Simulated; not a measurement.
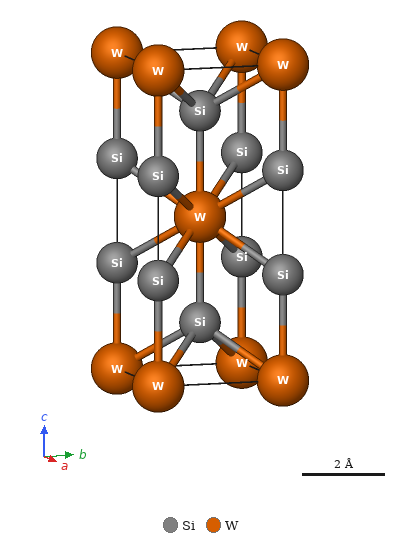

*The structure as given in the input (ball-and-stick view of the cell 2 times as large as that of the calculation, set on its symmetry axes, seen slightly off an axis). An atom can appear more than once, as a periodic image.*

Single-point calculation, with input and output: WSi2

WSi2 (I4/mmm, 3 atoms in the cell), computed with DFT, r2SCAN, plane waves, PAW, no spin polarisation.

The structure derives from an entry of the Crystallography Open Database.

**Log**
```
Engine: dft, x86_64-unknown-linux-gnu
Pseudopotentials: kind: paw
Pseudopotential: Si, paw, valence charge 4, recommended cutoff 500 eV (meta_gga), Si.paw
Pseudopotential: W, paw, valence charge 14, recommended cutoff 500 eV (meta_gga), W.paw
Functional definition: r2SCAN
  parameter k0 = 0.174
  parameter k1 = 0.065
  parameter a1 = 4.9479
  exchange = r2scan_x(k0 = k0, k1 = k1, a1 = a1)
  correlation = r2scan_c
Crystal: 3 atoms, lattice volume = 40.243 Å³
Basis set: ecut = 500 eV, 1023 PW (Γ), exchange–correlation on 200×200×200 points (125 copies of the dense FFT grid, shifted against one another)
Bands: 15, of which v1, the nominal top of the filled ones, is band 11 counted from 1 (10 counted from 0)
Symmetry: 16 space group operations
Space group: I4/mmm (ITA 139), of the structure as read, at distance tolerance 3.4e-5 Å
k-points: 480 of 5832
Non-local potential: Si, projectors of the file, l = 0: 2, l = 1: 2, l = 2: 2
Non-local potential: W, projectors of the file, l = 0: 3, l = 1: 2, l = 2: 2, l = 3: 1
PAW form: soft (Blöchl's): semilocal exchange-correlation on the pseudo side does not see the compensation charge
PAW frozen core: Si, regenerated for the run's functional (the file was generated under x = pbe(κ = 0.804, μ = 0.2195149727645171), c = pbe(β = 0.06672455060314922))
PAW frozen core: W, regenerated for the run's functional (the file was generated under x = pbe(κ = 0.804, μ = 0.2195149727645171), c = pbe(β = 0.06672455060314922))
PAW one-centre angular grid: Si, 302 points (default); XC on 160 Gauss nodes
PAW one-centre angular grid: W, 590 points (default); XC on 160 Gauss nodes
Initial density: superposition of atomic densities (neutral atoms: chi_scale 0, normalization atom), corrected by the library's trained network
Initial wavefunctions: pseudopotential atomic-orbital guess
Functional: x = r2scan, c = r2scan; τ floored in thin density (d = 2e-4 eV/Å³)
SCF iter   1: F=—  HF=-11676.311964 eV  |F-HF|=—  |Δ(HF+E_count)|=         —  Δρ=9.64e-3  dr2=5.65e-2  dr2_τ=8.63e-2  ethr=1.77e-3  ⟨swp⟩=6.0  Hψ=44498  notcnv=0
preconditioner: auto → Kerker (q_TF=auto, 2.467 Å⁻¹)  [metal: no gap  n_scr=10 (ndim 8)  ℏωp=21.9 eV  f_vac=0.000]
SCF iter   2: F=—  HF=-11676.364631 eV  |F-HF|=—  |Δ(HF+E_count)|=   5.27e-2  Δρ=4.55e-3  dr2=7.04e-3  dr2_τ=8.76e-4  ethr=2.57e-4  ⟨swp⟩=2.0  Hψ=16194  notcnv=0  defer=6
SCF iter   3: F=—  HF=-11676.365189 eV  |F-HF|=—  |Δ(HF+E_count)|=   5.58e-4  Δρ=1.94e-3  dr2=1.19e-3  dr2_τ=6.12e-5  ethr=3.20e-5  ⟨swp⟩=2.7  Hψ=12089  notcnv=0  defer=6
SCF iter   4: F=—  HF=-11676.365116 eV  |F-HF|=—  |Δ(HF+E_count)|=   7.28e-5  Δρ=2.38e-4  dr2=2.71e-5  dr2_τ=1.40e-6  ethr=5.40e-6  ⟨swp⟩=2.0  Hψ=12484  notcnv=0  defer=6
SCF iter   5: F=—  HF=-11676.365117 eV  |F-HF|=—  |Δ(HF+E_count)|=   4.57e-7  Δρ=2.87e-5  dr2=1.85e-7  dr2_τ=8.37e-8  ethr=1.23e-7  ⟨swp⟩=2.0  Hψ=12479  notcnv=0  defer=6
iter 6 met the thresholds in force, and the SCF goes on for the forces or the stress (scf.convergence.dr2_threshold)
SCF iter   6: F=-11676.365117 eV  HF=-11676.365117 eV  |F-HF|=1.06e-8  |Δ(HF+E_count)|=   1.51e-7  Δρ=6.88e-6  dr2=1.87e-8  dr2_τ=4.04e-10  ethr=4.55e-10  ⟨swp⟩=5.0  Hψ=25023  notcnv=0
SCF iter   7: F=—  HF=-11676.365117 eV  |F-HF|=—  |Δ(HF+E_count)|=   1.68e-8  Δρ=1.59e-6  dr2=1.06e-9  dr2_τ=1.05e-10  ethr=8.50e-11  ⟨swp⟩=3.1  Hψ=14369  notcnv=0  defer=8
SCF iter   8: F=—  HF=-11676.365117 eV  |F-HF|=—  |Δ(HF+E_count)|=   1.51e-9  Δρ=3.79e-7  dr2=3.44e-11  dr2_τ=4.26e-12  ethr=4.80e-12  ⟨swp⟩=2.4  Hψ=12646  notcnv=0  defer=6
SCF iter   9: F=-11676.365117 eV  HF=-11676.365117 eV  |F-HF|=7.28e-12  |Δ(HF+E_count)|=  1.11e-10  Δρ=6.32e-8  dr2=1.28e-12  dr2_τ=1.56e-13  ethr=1.00e-12  ⟨swp⟩=6.5  Hψ=31647  notcnv=0
SCF 1 converged in 9 iterations: F = -11676.365117 eV  dr2 = 1.28e-12
  greatest PAW one-centre occupation: 0.999 electrons in one spin orbital (limit 2), on the W atom at site 2 (counted from 0), in its partial waves of l = 0
```

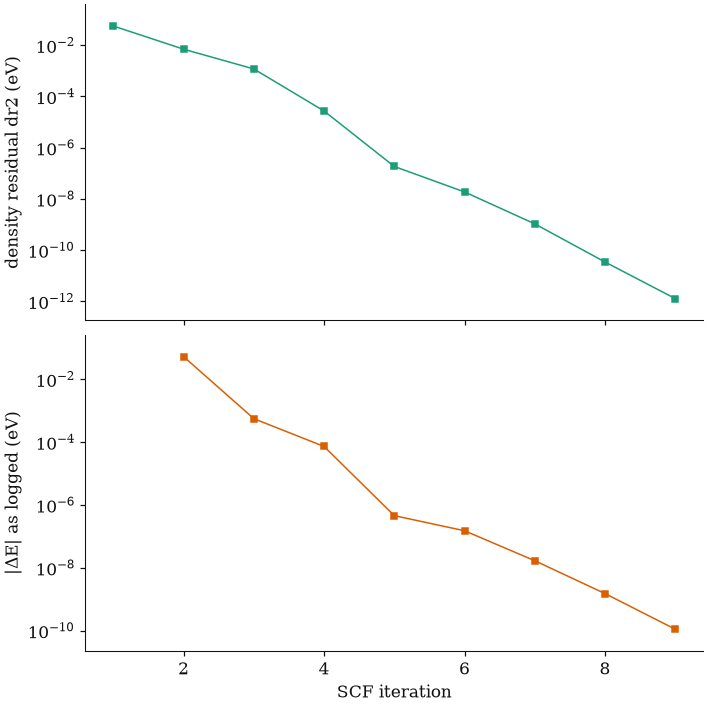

*Convergence of the self-consistent field: density residual dr2 and size of the energy change against the SCF iteration.*

The residual falls at every step.

```
SCF converged after 9 iterations
Free energy (F): -11676.365117 eV
Harris-Foulkes:  -11676.365117 eV  (|F-HF|=7.28e-12)
Internal energy: -11676.365116 eV  (E = F + TS)
E sigma→0 (E₀):  -11676.365117 eV
Entropy (-TS):   -0.000001 eV (-0.000 meV/atom)
Fermi energy:    16.792027 eV
--- Per-component energies (eV) ---
  E_band       = -94.598665
  E_kinetic    = 542.754801
  E_local      = -943.437544  (includes V_loc(G=0)·N_el)
  E_nonlocal   = 49.258820
  E_hartree    = 372.475408
  E_xc         = -356.794693
  E_vxc        = -367.145410  (∫ρ·V_xc dr)
  E_paw        = -9632.570907  (= ΣΔE_a)
  E_vpaw       = -139.022823  (= ΣTr[D̂ρ^β])
  E_aug_tail   = -0.000047  (compensation charges beyond the density's cutoff)
  E_vtau       = 18.042750  (kinetic-family band-sum trace: ∫τ·v_τ [+ j·A + Jᵃ·Aᵃ] dr)
  E_ewald      = -1707.310140
  E_core_change = -0.740815  (= ΣΔE_core)
  E_smearing   = -0.000001  (= −TS)
  E_closure    = -0.000000  (closes the sum)
  Σ components = -11676.365117   (vs F -11676.365117, Δ=0.00e0)
--- Forces (eV/Å), atoms counted from 1 ---
  atom   1  Si     0.00000000    -0.00000000     0.01313987
  atom   2  Si     0.00000000    -0.00000000    -0.01313987
  atom   3  W      0.00000000     0.00000000     0.00000000
  max |Σ_I F_I| component: 8.33e-17 eV/Å
--- Stress (GPa, compression-positive) ---
        0.061260       0.000000      -0.000000
        0.000000       0.061260       0.000000
        0.000000       0.000000      -0.065143
  P = ⅓ Tr σ = 0.0191 GPa (0.191 kbar)
--- Band table (eV; the first three rows and the last of 480) ---
  k-point 0: bands = ["-58.8609", "-22.5414", "-22.5058", "-22.5058", "1.9148", "9.5451", "12.9767", "13.3933", "13.7452", "13.7452", "17.3951", "19.8466", "19.9451", "20.0031", "20.0031"]
  k-point 1: bands = ["-58.8604", "-22.5400", "-22.5129", "-22.5119", "2.0212", "9.6406", "12.5748", "13.4100", "13.4701", "14.1569", "16.8542", "19.6881", "20.0902", "20.1346", "20.2711"]
  k-point 2: bands = ["-58.8589", "-22.5359", "-22.5329", "-22.5295", "2.3356", "9.9103", "12.0184", "12.8120", "13.4656", "14.6787", "15.6934", "19.4800", "20.3200", "20.3904", "20.9259"]
  k-point 479: bands = ["-58.8608", "-22.5623", "-22.5073", "-22.5073", "4.3534", "5.1310", "12.8243", "14.1215", "15.8454", "15.8454", "16.2624", "16.2624", "17.5866", "21.7246", "22.3843"]
```

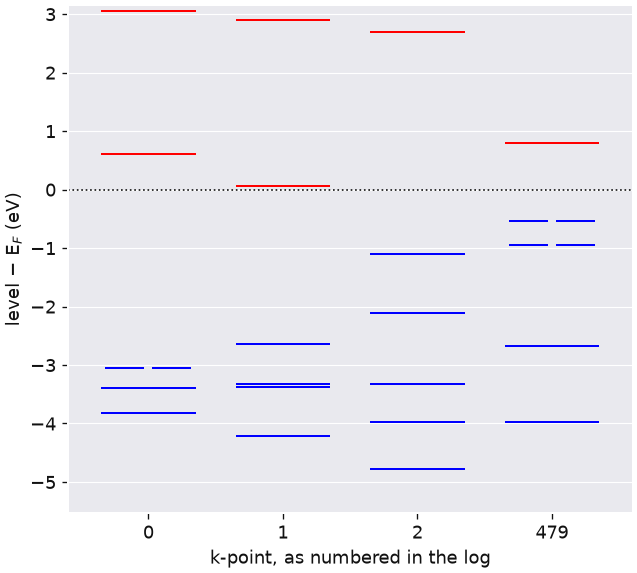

*Kohn–Sham levels near the Fermi level (dotted) at the few k-points that the log prints; levels within 0.02 eV of each other stand side by side.*

The system is metallic on the full mesh.

This output came from the following input.

**Input**
```yaml
crystal:
  lattice:
    - [-1.605637396, 1.605637396, 3.9023992136]
    - [1.605637396, -1.605637396, 3.9023992136]
    - [1.605637396, 1.605637396, -3.9023992136]
  atoms:
    - { symbol: Si, position: [0.3348207361, 0.3348207361, 0.0] }
    - { symbol: Si, position: [0.6651792639, 0.6651792639, 0.0] }
    - { symbol: W, position: [0.0, 0.0, 0.0] }
kpoints:
  mp_grid: { grid: [18, 18, 18] }
hamiltonian:
  xc: r2scan
scf:
  occupations: { method: tetrahedron_uncorrected }
output:
  forces: true
  eigenvalues: true
  stress: true
accuracy: high
```

Launch command:
```bash
dft run input.yaml --threads 4 --pin off --max-ram 9216MiB --backend cpu --events-out ev --progress --plain --runs-dir out
```

**Summary**

- outcome: converged
- space group (tolerance 0.01 Å): I4/mmm (139)
- electrons treated: 22
- free energy: −11676.3651 eV
- Fermi energy: 16.792 eV
- gap on the k-point mesh: none (metallic)
- pressure: 0.02 GPa
- largest force (length of the vector): 0.013 eV/Å
- hardware: 4 threads of Intel Xeon (Granite Rapids), 64 GiB of memory available, shared host
- wall time: 7 s (CPU time 26 s)
- peak memory: 1.2 GiB

Settings chosen away from the usual ones: scf.occupations.width removed; scf.occupations.method set to tetrahedron_uncorrected (from gaussian); accuracy set to high; basis.ecutwfc removed. Spin–orbit coupling is left out, which matters for W.
